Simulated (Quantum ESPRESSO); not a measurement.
# MnS (Rambergite): which magnetic order is lowest

Does MnS (Rambergite) prefer parallel or opposed moments, or none?

Program: Quantum ESPRESSO 7.5. Level of theory: PBE with U = 4 eV on Mn d (ortho-atomic projectors); plane waves with GBRV 1.5 PBE potentials, no spin-orbit coupling. Results are calculated unless marked as measured.

The database entry behind the starting cell differs from later determinations by our own check (about 0.3 % short against later determinations), so it need not match the best structure at ambient conditions.

## (1) Set-up

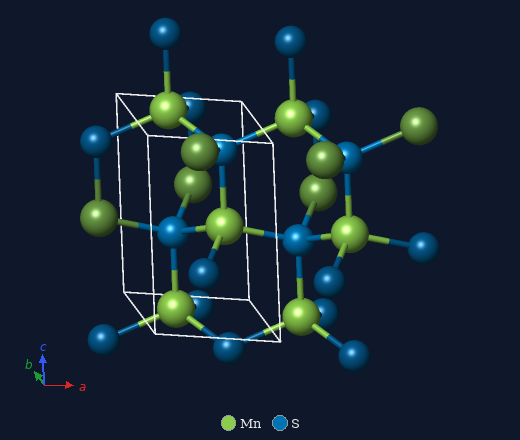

The cell as given, slightly off an axis (manganese green, sulfur blue). 2×1×1 cells are drawn. Some periodic images of atoms are drawn too.

The cell comes from the Crystallography Open Database.

## (2) Run 1 (ferro ++)

The signs are those of the starting moments on the seeded atoms, the atoms that are given a moment.

pw.in

```
&CONTROL
  calculation = 'scf'
  prefix = 'pwscf'
  outdir = './tmp'
  pseudo_dir = './pseudo'
  disk_io = 'nowf'
/
&SYSTEM
  ibrav = 0
  celldm(1) = 8
  nat = 4
  ntyp = 2
  ecutwfc = 40
  ecutrho = 280
  nbnd = 34
  occupations = 'smearing'
  smearing = 'fd'
  degauss = 0.00367493
  nspin = 2
  starting_magnetization(1) = 0.3
  starting_magnetization(2) = 0
/
&ELECTRONS
  conv_thr = 8d-09
  electron_maxstep = 150
  mixing_beta = 0.3
/
ATOMIC_SPECIES
Mn     54.9380 mn_pbe_v1.5.uspp.F.UPF
S      32.0600 s_pbe_v1.4.uspp.F.UPF
CELL_PARAMETERS alat
   0.9391938839390    0.0000000000000    0.0000000000000
  -0.4695969419695    0.8133657625591    0.0000000000000
   0.0000000000000    0.0000000000000    1.5193398041991
ATOMIC_POSITIONS crystal
Mn      0.3333333333    0.6666666667    0.0000000000
Mn      0.6666666667    0.3333333333    0.5000000000
S       0.3333333333    0.6666666667    0.3850000000
S       0.6666666667    0.3333333333    0.8850000000
K_POINTS automatic
8 8 4 0 0 0
HUBBARD {ortho-atomic}
U Mn-3d 4.0000
```

Command:

```sh
> OMP_NUM_THREADS=1 mpirun -n 4 pw.x -nk 4 -in pw.in > pw.out
```

What it wrote:

```text
Program PWSCF v.7.5 starts

     Message from routine setup:
     using ibrav=0 with symmetry is DISCOURAGED, use correct ibrav instead

     K-points division:     npool     =       4
     Subspace diagonalization in iterative solution of the eigenvalue problem:

     G-vector sticks info
     --------------------
     sticks:   dense  smooth     PW     G-vecs:    dense   smooth      PW
     Sum        1075     625    187                46931    20269    3345

     Using Slab Decomposition

     bravais-lattice index     =            0
     lattice parameter (alat)  =       8.0000  a.u.
     unit-cell volume          =     594.2457 (a.u.)^3
     number of atoms/cell      =            4
     number of atomic types    =            2
     number of electrons       =        42.00
     number of Kohn-Sham states=           34
     kinetic-energy cutoff     =      40.0000  Ry
     charge density cutoff     =     280.0000  Ry
     scf convergence threshold =      8.0E-09
     mixing beta               =       0.3000
     number of iterations used =            8  plain     mixing
     Exchange-correlation=  SLA  PW   PBX  PBC
                           (   1   4   3   4   0   0   0)
     Hubbard projectors: ortho-atomic
     Hubbard parameters of DFT+U (Dudarev formulation) in eV:
     U(Mn-3d) =  4.0000

     Internal variables: lda_plus_u =T, lda_plus_u_kind = 0

     Internal variables: orbital_resolved =F, hub_pot_fix =F, apply_U = F

     celldm(1)=   8.000000  celldm(2)=   0.000000  celldm(3)=   0.000000
     celldm(4)=   0.000000  celldm(5)=   0.000000  celldm(6)=   0.000000

     crystal axes: (cart. coord. in units of alat)
               a(1) = (   0.939194   0.000000   0.000000 )
               a(2) = (  -0.469597   0.813366   0.000000 )
               a(3) = (   0.000000   0.000000   1.519340 )

     reciprocal axes: (cart. coord. in units 2 pi/alat)
               b(1) = (  1.064743  0.614730 -0.000000 )
               b(2) = (  0.000000  1.229459  0.000000 )
               b(3) = (  0.000000 -0.000000  0.658181 )

     PseudoPot. # 1 for Mn read from file:
     mn_pbe_v1.5.uspp.F.UPF
     Pseudo is Ultrasoft + core correction, Zval = 15.0
     Generated by new atomic code, or converted to UPF format
     Using radial grid of  859 points,  6 beta functions with:
                l(1) =   0
                l(2) =   0
                l(3) =   1
                l(4) =   1
                l(5) =   2
                l(6) =   2
     Q(r) pseudized with  8 coefficients,  rinner =    0.950   0.950   0.950
                                                       0.950   0.950

     PseudoPot. # 2 for S  read from file:
     s_pbe_v1.4.uspp.F.UPF
     Pseudo is Ultrasoft + core correction, Zval =  6.0
     Generated by new atomic code, or converted to UPF format
     Using radial grid of  907 points,  6 beta functions with:
                l(1) =   0
                l(2) =   0
                l(3) =   1
                l(4) =   1
                l(5) =   2
                l(6) =   2
     Q(r) pseudized with  8 coefficients,  rinner =    1.300   1.300   1.300
                                                       1.300   1.300

     atomic species   valence    mass     pseudopotential
     Mn               15.00    54.93800     Mn( 1.00)
     S                 6.00    32.06000     S ( 1.00)

     Starting magnetic structure
     atomic species   magnetization
     Mn              0.300
     S               0.000

     12 Sym. Ops. (no inversion) found ( 6 have fractional translation)

   Cartesian axes

     site n.     atom                  positions (alat units)
         1        Mn     tau(   1) = (  -0.0000000   0.5422438   0.0000000  )
         2        Mn     tau(   2) = (   0.4695969   0.2711219   0.7596699  )
         3        S      tau(   3) = (  -0.0000000   0.5422438   0.5849458  )
         4        S      tau(   4) = (   0.4695969   0.2711219   1.3446157  )

     number of k points=    30  Fermi-Dirac smearing, width (Ry)=  0.0037
                       cart. coord. in units 2pi/alat
        k(    1) = (   0.0000000   0.0000000   0.0000000), wk =   0.0039062
        k(    2) = (   0.0000000   0.0000000   0.1645452), wk =   0.0078125
        k(    3) = (   0.0000000   0.0000000  -0.3290903), wk =   0.0039062
        k(    4) = (   0.0000000   0.1536824   0.0000000), wk =   0.0234375
        k(    5) = (   0.0000000   0.1536824   0.1645452), wk =   0.0468750
        [... 25 further k-points ...]

     Dense  grid:    46931 G-vectors     FFT dimensions: (  45,  45,  72)

     Smooth grid:    20269 G-vectors     FFT dimensions: (  32,  32,  50)

     Check: negative core charge=   -0.000033
     Generating pointlists ...
     new r_m :   0.2350 (alat units)  1.8800 (a.u.) for type    1
     new r_m :   0.2350 (alat units)  1.8800 (a.u.) for type    2

     Initial potential from superposition of free atoms

     starting charge      40.9998, renormalised to      42.0000

     STARTING HUBBARD OCCUPATIONS:

     =================== HUBBARD OCCUPATIONS ===================
     ------------------------ ATOM    1 ------------------------
     Tr[ns(  1)] (up, down, total) =   5.00000  0.00000  5.00000
     Atomic magnetic moment for atom   1 =   5.00000
     [... lines left out ...]
     ------------------------ ATOM    2 ------------------------
     Tr[ns(  2)] (up, down, total) =   5.00000  0.00000  5.00000
     Atomic magnetic moment for atom   2 =   5.00000
     [... lines left out ...]
     Number of occupied Hubbard levels =   10.0000

     Atomic wfc used for Hubbard projectors are orthogonalized

     Starting wfcs are   34 randomized atomic wfcs

     Self-consistent Calculation

     iteration #  1     ecut=    40.00 Ry     beta= 0.30
     Davidson diagonalization with overlap
     ethr =  1.00E-02,  avg # of iterations =  4.6

     =================== HUBBARD OCCUPATIONS ===================
     ------------------------ ATOM    1 ------------------------
     Tr[ns(  1)] (up, down, total) =   4.84260  0.14019  4.98279
     Atomic magnetic moment for atom   1 =   4.70242
     [... lines left out ...]
     ------------------------ ATOM    2 ------------------------
     Tr[ns(  2)] (up, down, total) =   4.84260  0.14019  4.98279
     Atomic magnetic moment for atom   2 =   4.70242
     [... lines left out ...]
     Number of occupied Hubbard levels =    9.9656

     total energy              =    -470.47565956 Ry
     estimated scf accuracy    <       0.98214488 Ry

     total magnetization       =    10.00 Bohr mag/cell
     absolute magnetization    =    10.00 Bohr mag/cell

     iteration #  2     ecut=    40.00 Ry     beta= 0.30
     Davidson diagonalization with overlap
     ethr =  2.34E-03,  avg # of iterations =  1.8

     total energy              =    -470.63704867 Ry
     estimated scf accuracy    <       0.05393861 Ry

     total magnetization       =    10.00 Bohr mag/cell
     absolute magnetization    =    10.00 Bohr mag/cell

     iteration #  3     ecut=    40.00 Ry     beta= 0.30
     Davidson diagonalization with overlap
     ethr =  1.28E-04,  avg # of iterations =  4.3

     negative rho (up, down):  0.000E+00 9.082E-04

     total energy              =    -470.65562013 Ry
     estimated scf accuracy    <       0.01957899 Ry

     total magnetization       =    10.00 Bohr mag/cell
     absolute magnetization    =    10.00 Bohr mag/cell

     [... further iterations left out ...]

     iteration #  8     ecut=    40.00 Ry     beta= 0.30
     Davidson diagonalization with overlap
     ethr =  1.08E-08,  avg # of iterations =  3.4

     negative rho (up, down):  0.000E+00 1.051E-03

     total energy              =    -470.65756278 Ry
     estimated scf accuracy    <       0.00000021 Ry

     total magnetization       =    10.00 Bohr mag/cell
     absolute magnetization    =    10.00 Bohr mag/cell

     iteration #  9     ecut=    40.00 Ry     beta= 0.30
     Davidson diagonalization with overlap
     ethr =  4.90E-10,  avg # of iterations =  3.8

     negative rho (up, down):  0.000E+00 1.050E-03

     total energy              =    -470.65756313 Ry
     estimated scf accuracy    <       0.00000018 Ry

     total magnetization       =    10.00 Bohr mag/cell
     absolute magnetization    =    10.00 Bohr mag/cell

     iteration # 10     ecut=    40.00 Ry     beta= 0.30
     Davidson diagonalization with overlap
     ethr =  4.31E-10,  avg # of iterations =  1.8

     negative rho (up, down):  0.000E+00 1.049E-03

     total energy              =    -470.65756319 Ry
     estimated scf accuracy    <       0.00000002 Ry

     total magnetization       =    10.00 Bohr mag/cell
     absolute magnetization    =    10.00 Bohr mag/cell

     iteration # 11     ecut=    40.00 Ry     beta= 0.30
     Davidson diagonalization with overlap
     ethr =  4.76E-11,  avg # of iterations =  1.6

     negative rho (up, down):  0.000E+00 1.049E-03

     Magnetic moment per site  (integrated on atomic sphere of radius R)
     atom   1 (R=0.235)  charge= 12.8812  magn=  4.3559
     atom   2 (R=0.235)  charge= 12.8812  magn=  4.3559
     atom   3 (R=0.235)  charge=  4.2148  magn=  0.0491
     atom   4 (R=0.235)  charge=  4.2148  magn=  0.0491

     End of self-consistent calculation

     =================== HUBBARD OCCUPATIONS ===================
     ------------------------ ATOM    1 ------------------------
     Tr[ns(  1)] (up, down, total) =   4.95816  0.26083  5.21900
     Atomic magnetic moment for atom   1 =   4.69733
     [... lines left out ...]
     ------------------------ ATOM    2 ------------------------
     Tr[ns(  2)] (up, down, total) =   4.95816  0.26083  5.21900
     Atomic magnetic moment for atom   2 =   4.69733
     [... lines left out ...]
     Number of occupied Hubbard levels =   10.4380

     [... lines left out ...]
     the Fermi energy is     7.8518 ev

!    total energy              =    -470.65756324 Ry
     estimated scf accuracy    <          3.8E-09 Ry
     smearing contrib. (-TS)   =      -0.00000000 Ry
     internal energy E=F+TS    =    -470.65756324 Ry

     The total energy is F=E-TS. E is the sum of the following terms:
     one-electron contribution =    -316.53309317 Ry
     hartree contribution      =     169.11808833 Ry
     xc contribution           =     -70.45239642 Ry
     ewald contribution        =    -252.87415758 Ry
     Hubbard energy            =       0.08399560 Ry

     total magnetization       =    10.00 Bohr mag/cell
     absolute magnetization    =    10.00 Bohr mag/cell

     convergence has been achieved in  11 iterations

=------------------------------------------------------------------------------=
   JOB DONE.
=------------------------------------------------------------------------------=
```

Run time: 23 s. Hardware: 4 MPI ranks of Intel Xeon Platinum 8488C (Sapphire Rapids), shared host; peak memory 0.59 GiB.

Spin moment in the atom's sphere by atom:

```csv
atom,spin moment in the atom's sphere (μB)
Mn1,4.36
Mn2,4.36
S3,0.05
S4,0.05
```

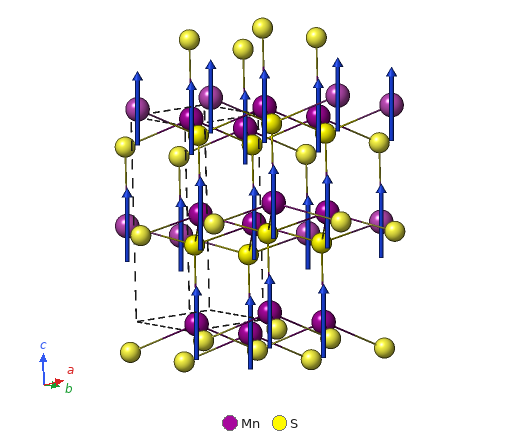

Spin moment in the atom's sphere as arrows, the longest 4.36 μB. Up and down stand for the sign. Arrows give size and sign along the axis of quantisation, drawn up and down the page. 2×2×1 cells are drawn. Some periodic images of atoms are drawn too.

This step gave:

```
smearing term TS       : 8.28e-9 eV
magnetization          : 10 μB
absolute magnetization : 10 μB
final state            : ferromagnetic
```

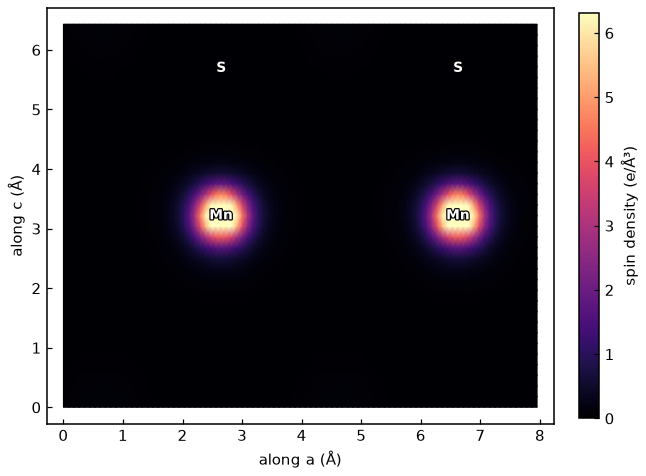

Spin density in the ac plane at fractional y = 0.333, with atoms of Mn and S within 0.2 Å of it.

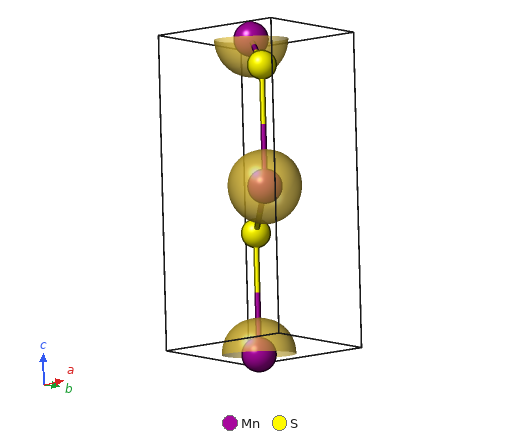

Surface of spin density = 0.53 e/Å³, which holds about 70 % of the integral of its size.

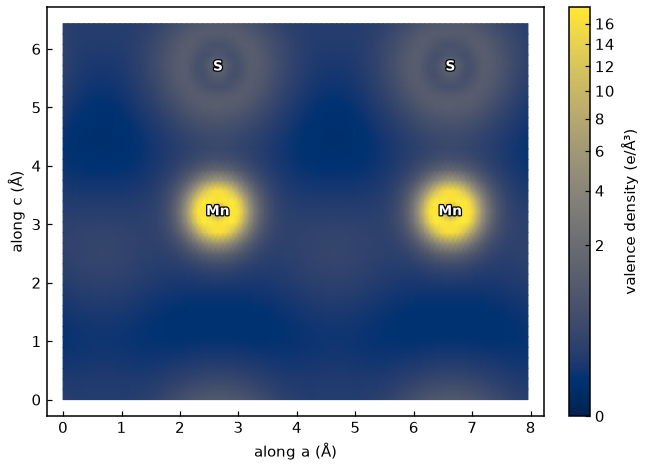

Valence density in the ac plane at fractional y = 0.333, with atoms of Mn and S within 0.2 Å of it. It is the smooth field of the valence electrons, not physical close to the nuclei. The colour scale is stretched toward low values.

(Part 1 of 3 ends here.)

[Logs and program files are shortened in this print: banners, set-up blocks, solver, clock and traceback lines can be left out without a mark of their own.]

[Logs are printed without paths, hosts, clocks, repeated set-up lines and the standing remarks that a program may print on its own settings, such as how far it seeks lower states.]

[Hosts, paths, dates, database ids (printed as entryN), source tags and the programs' standing remarks are cut or masked in the printed files.]

[Where a cell is said to come from a database of computed structures, the database is the Materials Project.]
